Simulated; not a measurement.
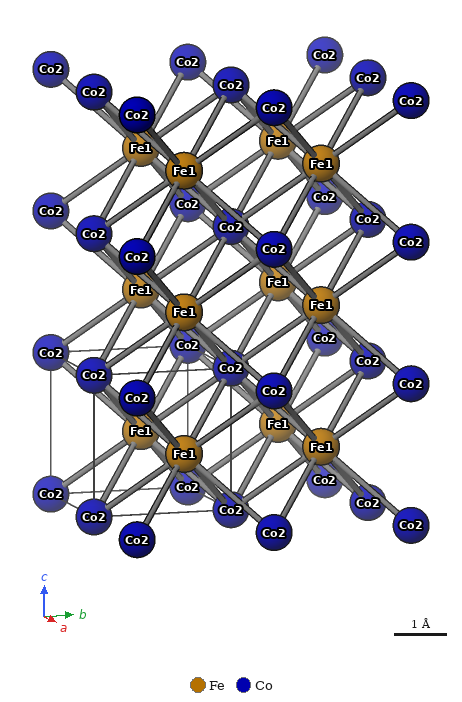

**Figure 1.** The structure (ball-and-stick view of the cell of the calculation, repeated 2 × 2 × 3, seen slightly off an axis; atoms are numbered from 1 in the order of the input). An atom can appear more than once, as a periodic image.

# Run report: FeCo, single-point calculation

FeCo (Pm-3m, 2 atoms in the cell), computed with DFT PBEsol, scalar-relativistic, plane waves, PAW, PAW set soft_1, spin-polarised.

The structure derives from an entry of the Crystallography Open Database. Figures and captions count atoms from 1; the log counts them from 0 in places.

The input
```yaml
crystal:
  lattice:
    - [2.8000209174, 0.0, 0.0]
    - [0.0, 2.8000209174, 0.0]
    - [0.0, 0.0, 2.8000209174]
  atoms:
    - { symbol: Fe, position: [0.5, 0.5, 0.5], spin: 2.99 }
    - { symbol: Co, position: [0.0, 0.0, 0.0], spin: 1.98 }
basis:
  ecutwfc: 520.0
kpoints:
  mp_grid: { grid: [18, 18, 18] }
hamiltonian:
  xc: pbesol
  pseudopotentials: { kind: paw, paw: { folder: soft_1 } }
scf:
  occupations: { method: gaussian, width: 0.15 }
output:
  forces: true
  stress: true
  eigenvalues: true
  populations: true
  write_density: true
  write_potential: true
  elf: true
  volumetric_format: npy
magnetization:
  spin_polarized: true
```

Machine: 2 threads of Arm Neoverse N1, 98 GiB of memory available, shared host.

Run as:
```bash
dft run input.yaml --threads 2 --pin off --max-ram 4096MiB --backend cpu --events-out ev --progress --plain --runs-dir out
```

Output
```
Warning: [file] the record states the generating functional pbe (its physics header spells it `PBE`), which answers neither for hamiltonian.xc's functional nor for the pbesol family's — results may be inconsistent (PPs are generated against a specific XC)
Warning: [file] the record states the generating functional pbe (its physics header spells it `PBE`), which answers neither for hamiltonian.xc's functional nor for the pbesol family's — results may be inconsistent (PPs are generated against a specific XC)
Engine: dft, aarch64-unknown-linux-gnu
Pseudopotentials: kind: paw
Pseudopotential: Fe, paw, valence charge 16, recommended cutoff 420 eV (normal), [file]
Pseudopotential: Co, paw, valence charge 17, recommended cutoff 420 eV (normal), [file]
Functional definition: PBEsol
  exchange = pbesol_x
  correlation = pbesol_c
Crystal: 2 atoms, lattice volume = 21.952 Å³
Basis set: ecut = 520 eV, 619 PW (Γ), exchange–correlation on 48×48×48 points (8 copies of the dense FFT grid, shifted against one another)
Bands: 23, of which v1, the nominal top of the filled ones, is band 17 counted from 1 (16 counted from 0)
Symmetry: 48 space group operations
Space group: Pm-3m (ITA 221), of the structure as read, at distance tolerance 2.8e-5 Å
Magnetic group: BNS 221.92 (UNI 1594), of the structure as read, at distance tolerance 2.8e-5 Å
k-points: 220 of 5832
Non-local potential: Fe, projectors of the file, l = 0: 3, l = 1: 2, l = 2: 3, l = 3: 1
Non-local potential: Co, projectors of the file, l = 0: 3, l = 1: 2, l = 2: 3, l = 3: 1
PAW form: soft (Blöchl's): semilocal exchange-correlation on the pseudo side does not see the compensation charge
PAW frozen core: Fe, regenerated for the run's functional, and the local potential with it (the file was generated under x = pbe(κ = 0.804, μ = 0.2195149727645171), c = pbe(β = 0.06672455060314922))
PAW frozen core: Co, regenerated for the run's functional, and the local potential with it (the file was generated under x = pbe(κ = 0.804, μ = 0.2195149727645171), c = pbe(β = 0.06672455060314922))
PAW one-centre angular grid: Fe, 590 points (default); XC on 64 Gauss nodes
PAW one-centre angular grid: Co, 590 points (default); XC on 64 Gauss nodes
Initial density: superposition of atomic densities (chi_scale 0.1, normalization cell)
Starting moments: Σ|m| = 4.97 μB on 2 of 2 sites
Initial wavefunctions: pseudopotential atomic-orbital guess
Functional: x = pbesol(κ = 0.804, μ = 0.12345679012345678), c = pbesol(β = 0.046)
SCF iter   1: F=—  HF=-9541.696892 eV  |F-HF|=—  |Δ(HF+E_count)|=         —  Δρ=8.61e-2 (↑4.85e-2 ↓8.61e-2)  dr2=2.44e0  dr2_m=1.70e-1  M=4.603 μB ∫|m|=4.665 μB  β_m=0.30  ethr=3.10e-3  ⟨swp⟩=5.3  Hψ=38452  notcnv=0
Mixer restart at iter 1: flushing history
preconditioner: auto → none  [metal: Δε(μ)=0.009 eV  Ē_g=8.992 eV  σ=0.150 eV  W_gap=0.03  n_scr=6 (ndim 8)  ℏωp=32.7 eV  f_vac=0.000  D(μ)=1.30/eV (n_scr^D=18)  sad-step TF]
SCF iter   2: F=—  HF=-9540.764589 eV  |F-HF|=—  |Δ(HF+E_count)|=   9.32e-1  Δρ=4.16e-2 (↑1.98e-2 ↓4.16e-2)  dr2=2.78e-1  dr2_m=1.25e-1  M=4.660 μB ∫|m|=4.753 μB  β_m=0.36  ethr=3.10e-3  ⟨swp⟩=3.1  Hψ=20006  notcnv=0  defer=523
SCF iter   3: F=—  HF=-9541.267490 eV  |F-HF|=—  |Δ(HF+E_count)|=   5.03e-1  Δρ=2.15e-2 (↑2.15e-2 ↓1.62e-2)  dr2=5.99e-2  dr2_m=4.91e-2  M=4.606 μB ∫|m|=4.739 μB  β_m=0.44  ethr=8.42e-4  ⟨swp⟩=2.5  Hψ=15783  notcnv=0  defer=523
SCF iter   4: F=—  HF=-9541.623424 eV  |F-HF|=—  |Δ(HF+E_count)|=   3.56e-1  Δρ=2.70e-2 (↑2.02e-2 ↓2.70e-2)  dr2=2.94e-1  dr2_m=1.54e-2  M=4.546 μB ∫|m|=4.697 μB  β_m=0.37  ethr=1.81e-4  ⟨swp⟩=2.6  Hψ=20252  notcnv=0  defer=519
SCF iter   5: F=—  HF=-9541.803860 eV  |F-HF|=—  |Δ(HF+E_count)|=   1.80e-1  Δρ=8.62e-3 (↑8.41e-3 ↓8.62e-3)  dr2=2.91e-2  dr2_m=3.41e-3  M=4.503 μB ∫|m|=4.678 μB  β_m=0.69  ethr=1.81e-4  ⟨swp⟩=2.2  Hψ=18641  notcnv=0  defer=492
SCF iter   6: F=—  HF=-9541.921273 eV  |F-HF|=—  |Δ(HF+E_count)|=   1.17e-1  Δρ=1.48e-3 (↑1.48e-3 ↓5.40e-4)  dr2=3.19e-4  dr2_m=1.15e-4  M=4.444 μB ∫|m|=4.649 μB  β_m=0.64  ethr=8.83e-5  ⟨swp⟩=2.2  Hψ=18868  notcnv=0  defer=469
SCF iter   7: F=—  HF=-9541.921086 eV  |F-HF|=—  |Δ(HF+E_count)|=   1.86e-4  Δρ=1.01e-3 (↑4.56e-4 ↓1.01e-3)  dr2=2.28e-4  dr2_m=6.11e-5  M=4.446 μB ∫|m|=4.650 μB  β_m=0.82  ethr=9.66e-7  ⟨swp⟩=2.0  Hψ=15229  notcnv=0  defer=451
SCF iter   8: F=—  HF=-9541.921419 eV  |F-HF|=—  |Δ(HF+E_count)|=   3.33e-4  Δρ=1.02e-4 (↑9.44e-5 ↓1.02e-4)  dr2=3.24e-6  dr2_m=6.55e-7  M=4.443 μB ∫|m|=4.649 μB  β_m=0.78  ethr=6.90e-7  ⟨swp⟩=2.0  Hψ=13456  notcnv=0  defer=451
SCF iter   9: F=—  HF=-9541.921420 eV  |F-HF|=—  |Δ(HF+E_count)|=   2.73e-7  Δρ=3.88e-5 (↑3.88e-5 ↓3.40e-5)  dr2=3.60e-7  dr2_m=1.29e-7  M=4.443 μB ∫|m|=4.649 μB  β_m=0.89  ethr=9.81e-9  ⟨swp⟩=2.1  Hψ=14787  notcnv=0  defer=451
SCF iter  10: F=—  HF=-9541.921420 eV  |F-HF|=—  |Δ(HF+E_count)|=   2.29e-8  Δρ=1.08e-5 (↑8.96e-6 ↓1.08e-5)  dr2=5.61e-8  dr2_m=9.19e-10  M=4.443 μB ∫|m|=4.649 μB  β_m=0.86  ethr=1.09e-9  ⟨swp⟩=2.4  Hψ=16834  notcnv=0  defer=450
SCF iter  11: F=-9541.921420 eV  HF=-9541.921420 eV  |F-HF|=3.69e-9  |Δ(HF+E_count)|=   1.11e-8  Δρ=3.31e-6 (↑3.31e-6 ↓2.58e-6)  dr2=3.66e-9  dr2_m=1.86e-10  M=4.443 μB ∫|m|=4.649 μB  ethr=1.70e-10  ⟨swp⟩=8.3  Hψ=61841  notcnv=0
SCF 1 converged in 11 iterations: F = -9541.921420 eV  dr2 = 3.66e-9
  greatest PAW one-centre occupation: 1.001 electrons in one spin orbital (limit 2), on the Co atom at site 1 (counted from 0), in its partial waves of l = 1
```

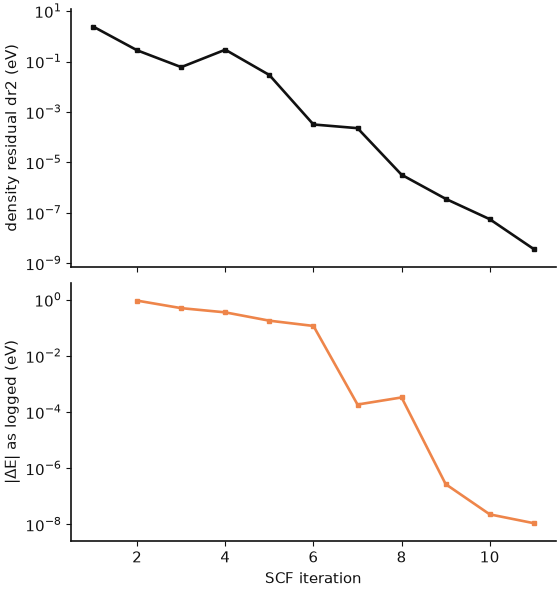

**Figure 2.** Convergence of the self-consistent field: density residual dr2 and size of the energy change against the SCF iteration. The residual comes down, with one marked jump up, by a factor of about 5, at step 4.

```
SCF converged after 11 iterations
Magnetization: 4.4429 μB (18.7215 up, 14.2785 down)
Absolute magnetization: 4.6509 μB (∫|ρ↑−ρ↓|, with the PAW one-centre terms)
Spin contamination: 0.0662 ħ² per cell (⟨S²⟩ above its minimum at these occupations)
Per-site moments (μB) at R_I (Å): [(2.714565526757328, 1.0002668138084363), (1.7983254214330453, 1.0002668138084363)]
Free energy (F): -9541.921420 eV
Harris-Foulkes:  -9541.921420 eV  (|F-HF|=3.69e-9)
Internal energy: -9541.904854 eV  (E = F + TS)
E sigma→0 (E₀):  -9541.913137 eV
Entropy (-TS):   -0.016566 eV (-8.283 meV/atom)
Fermi energy:    19.166921 eV
--- Per-component energies (eV) ---
  E_band       = -452.339825
  E_kinetic    = 621.990482
  E_local      = -4740.893967  (includes V_loc(G=0)·N_el)
  E_nonlocal   = 727.661482
  E_hartree    = 2038.028632
  E_xc         = -202.014643
  E_vxc        = -260.749167  (∫ρ·V_xc dr)
  E_paw        = -2889.143490  (= ΣΔE_a)
  E_vpaw       = -876.399496  (= ΣTr[D̂ρ^β])
  E_aug_tail   = -0.000955  (compensation charges beyond the density's cutoff)
  E_ewald      = -5097.900017
  E_core_change = 0.367622  (= ΣΔE_core)
  E_smearing   = -0.016566  (= −TS)
  E_closure    = -0.000000  (closes the sum)
  Σ components = -9541.921420   (vs F -9541.921420, Δ=0.00e0)
--- Forces (eV/Å), atoms counted from 1 ---
  atom   1  Fe     0.00000000    -0.00000000    -0.00000000
  atom   2  Co    -0.00000000     0.00000000    -0.00000000
  max |Σ_I F_I| component: 3.12e-29 eV/Å
--- Stress (GPa, compression-positive) ---
       -0.029665       0.000000       0.000000
        0.000000      -0.029665       0.000000
        0.000000       0.000000      -0.029665
  P = ⅓ Tr σ = -0.0297 GPa (-0.297 kbar)
--- Band table (eV; the first three rows and the last of 440) ---
  k-point 0 ↑: bands = ["-77.0146", "-69.4297", "-40.3938", "-40.3938", "-40.3938", "-35.5624", "-35.5624", "-35.5624", "9.7027", "13.5078", "13.5078", "16.0028", "16.0028", "16.0028", "17.2457", "17.2457", "18.4023", "18.4023", "18.4023", "28.4065", "28.4065", "28.4065", "34.2256"]
  k-point 1 ↑: bands = ["-77.0144", "-69.4295", "-40.3951", "-40.3936", "-40.3936", "-35.5648", "-35.5624", "-35.5624", "9.7681", "13.5352", "13.5359", "16.0022", "16.0022", "16.0203", "17.2174", "17.2570", "18.3481", "18.3481", "18.3833", "27.9161", "28.5296", "28.5296", "34.2440"]
  k-point 2 ↑: bands = ["-77.0141", "-69.4290", "-40.3989", "-40.3929", "-40.3929", "-35.5717", "-35.5623", "-35.5623", "9.9627", "13.6163", "13.6168", "16.0017", "16.0017", "16.0722", "17.1332", "17.2901", "18.1953", "18.1953", "18.3271", "26.7646", "28.8886", "28.8886", "34.3001"]
  k-point 219 ↓: bands = ["-74.8091", "-66.2458", "-38.2977", "-38.2977", "-38.2977", "-32.5444", "-32.5444", "-32.5444", "16.3725", "16.3725", "16.3725", "16.7450", "16.7450", "16.7450", "19.7299", "19.7299", "20.7276", "20.7276", "27.8966", "27.8966", "27.8966", "28.2717", "28.2717"]
--- Löwdin populations: 2 sites ---
  site symbol       q [e]    m [muB]
     0     Fe     15.7501     2.7870
     1     Co     16.7646     1.7920
  spilling = 0.014707 (of n_electrons = 33.000000)
```

File populations.tsv
```
# site	symbol	l	j	q_up	q_dn
# orbitals = lowdin
# n_electrons = 33.000000
# spilling = 0.014707
0	Fe	0_3S	-	0.992302	0.992816
0	Fe	0_4S	-	0.478945	0.495362
0	Fe	1_3P	-	2.998332	2.997988
0	Fe	2_3D	-	4.798968	1.995356
1	Co	0_3S	-	0.998778	0.998843
1	Co	0_4S	-	0.471570	0.490227
1	Co	1_3P	-	2.998464	2.997606
1	Co	2_3D	-	4.809481	2.999644
```

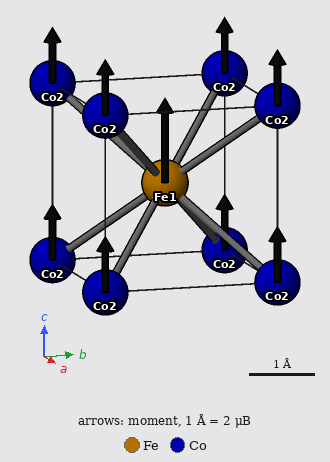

**Figure 3.** Magnetic moments of the sites as black arrows (ball-and-stick view of the cell of the calculation, seen slightly off an axis; atoms are numbered from 1 in the order of the input); small moments hardly show. The run is collinear, so the axis drawn is arbitrary. Site moments: Fe1 (2.71 μB); Co2 (1.80 μB). They are counted near the atoms and needn't add up to the moment of the cell.

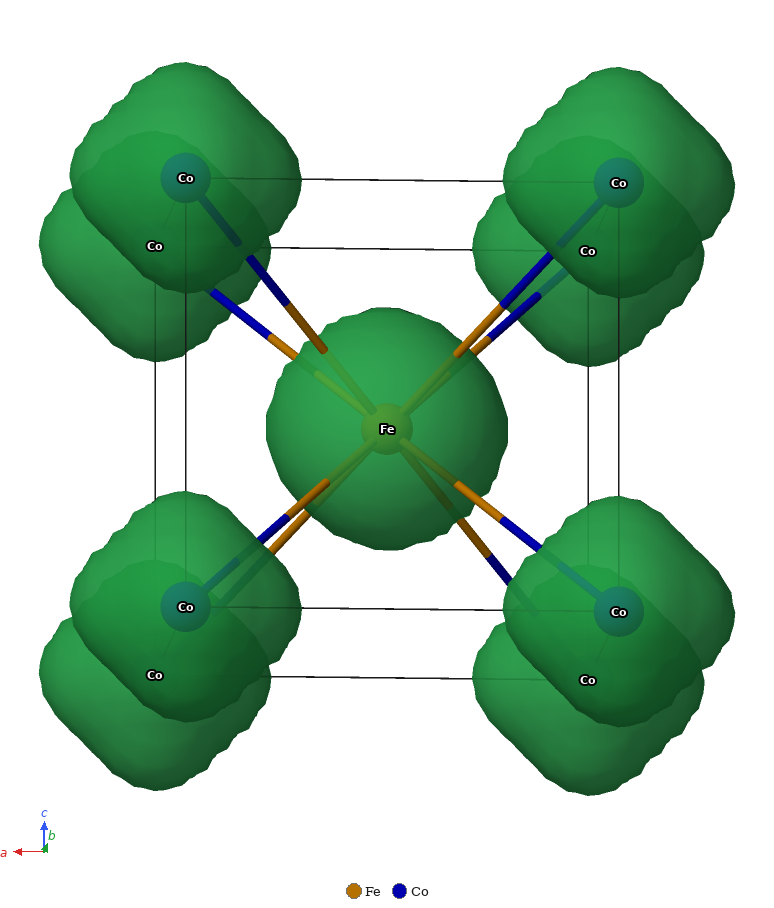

**Figure 4.** Isosurfaces of the spin density at +0.3 (green) and −0.3 e/Å³ (red), seen at an oblique angle. Sticks mark near contacts. The outline is the cell set on symmetry axes. The cell of the calculation (2 atoms) carries 4.4 μB net. Only one sign reaches the isovalue. In a PAW calculation such maps are meaningful between the atoms, not at the nuclei.

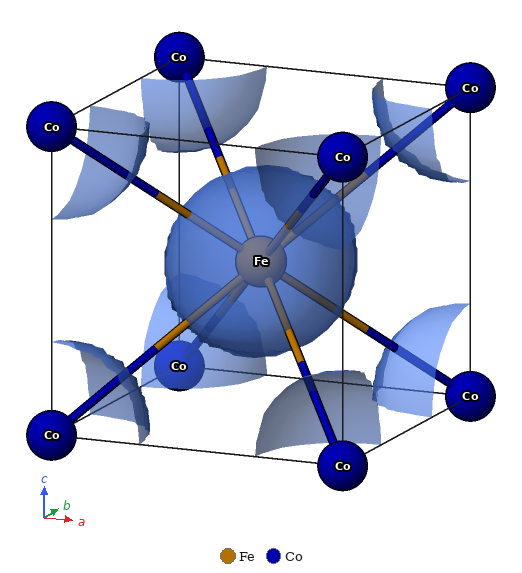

**Figure 5.** Isosurface of the valence pseudo-density at 0.8 e/Å³ (blue), seen slightly off an axis. Sticks mark near contacts. The outline is the cell set on symmetry axes. At this value the density breaks into separate islands; it holds about 80 % of the electrons treated as valence (semicore included). It is pinched off along the Fe–Co (2.42 Å) contacts. On the grid the lowest density along these lines, outside the cores, is 0.37 e/Å³ (Fe–Co, 2.42 Å).

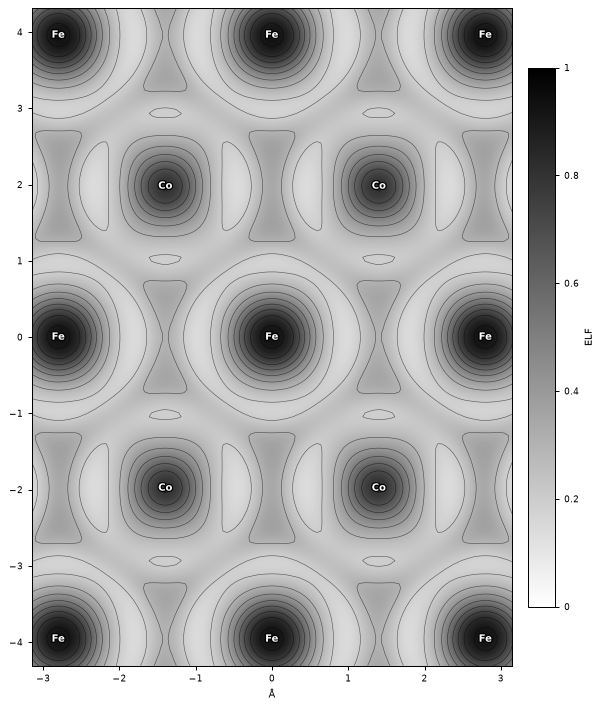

**Figure 6.** Electron localisation function on the (011̄) plane of the conventional cell. The section cuts through Fe and Co sites. Fe–Co (2.42 Å): the ELF is about 0.25 at the midpoint; no shared electron pair. The strong features right at Fe and Co lie inside the PAW spheres (semicore, d or f shells) and say nothing about bonding.

Key numbers

| quantity | value |
| --- | --- |
| outcome | converged |
| space group (tolerance 0.01 Å) | Pm-3m (221) |
| electrons treated | 33 |
| free energy | −9541.9214 eV |
| Fermi energy | 19.167 eV |
| gap on the k-point mesh | none (metallic) |
| net moment of the cell | 4.44 μB |
| integrated absolute moment | 4.65 μB |
| pressure | −0.03 GPa |
| largest force (length of the vector) | under 0.001 eV/Å |
| wall time | 28 s (CPU time 53 s) |
| peak memory | 0.52 GiB |

The electronic state found may not be the lowest one. The program warns: the PAW datasets were made with another functional.
